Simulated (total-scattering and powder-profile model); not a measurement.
# Reading crystallite size from peak widths: MnF₂

MnF₂ in the tetragonal space group P4₂/mnm; a = 4.874 Å and c = 3.311 Å. The lines were simulated for Cu Kα₁ radiation with everything equal but the crystallites: large ones, ones of 20 nm and 5 nm, and ones with a microstrain of 0.4 %. The left panel shows the shape that the simulation gives one line, without its neighbours; the right one shows the widths of all lines.

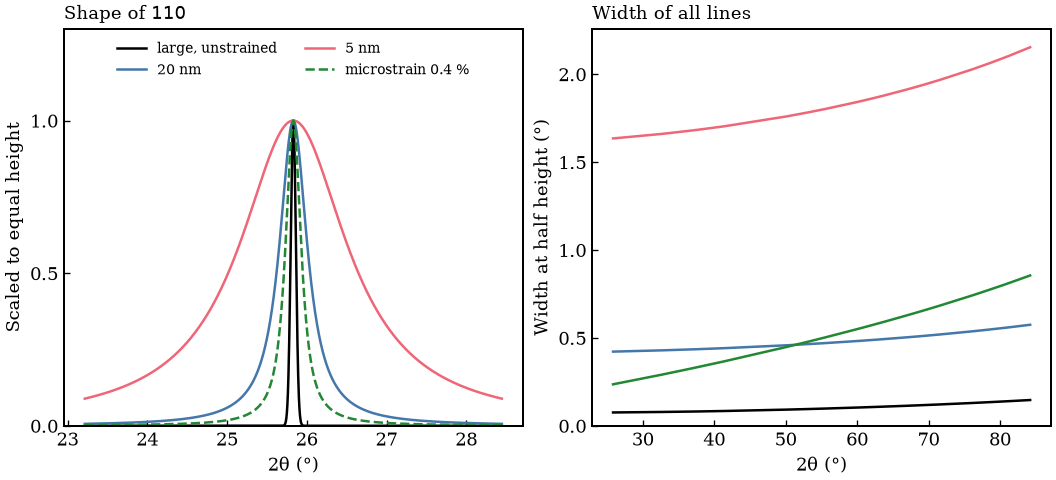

(110) at 25.8° is 0.076° wide for large, unstrained crystallites, which is the instrument's share, and 1.635° for crystallites of 5 nm. Scherrer's formula D = 0.9λ/(β cos θ), with the difference of 1.559° as β, gives 5.2 nm, close to the 5 nm put in. Microstrain, a spread of the lattice constants, broadens lines by 4ε tan θ and so acts most at high angles (0.236° to 0.855° wide over this range at 0.4 %), while the size broadens them by 1/cos θ, nearly evenly at low angles. That difference tells the two apart.
